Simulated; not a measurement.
# SrCl₂: thermal expansion from first principles

SrCl₂, cubic, space group Fm3̄m (No. 225), with a = 7.041 Å. Computed with PBE phonons from the program in the quasi-harmonic approximation.

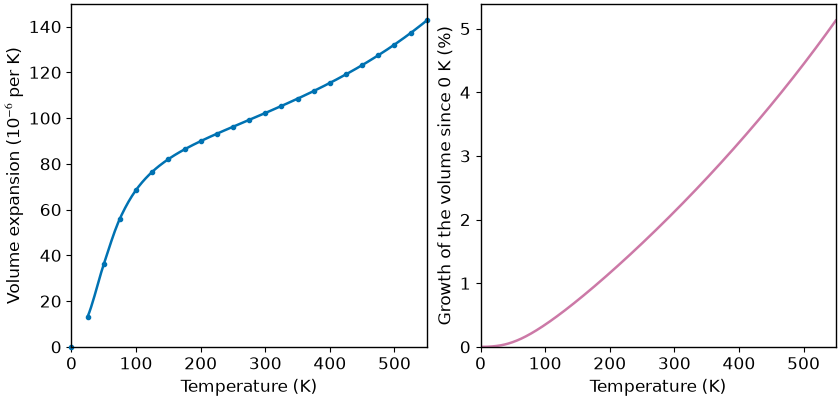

At 300 K the volume grows by 102.2 × 10⁻⁶ per kelvin, which is 34.1 × 10⁻⁶ for a length. From 0 to 550 K the volume grows by 5.13 % in all. The quasi-harmonic approximation behind this lets the phonons depend on the volume and on nothing else, which fails near melting.

The run (DFPT phonons, PBE, SrCl2, 3 atoms, k-mesh 6×6×6, cutoff 420 eV, q-mesh 2×2×2) took 20 s on 4 threads of Arm Neoverse V1, shared host.
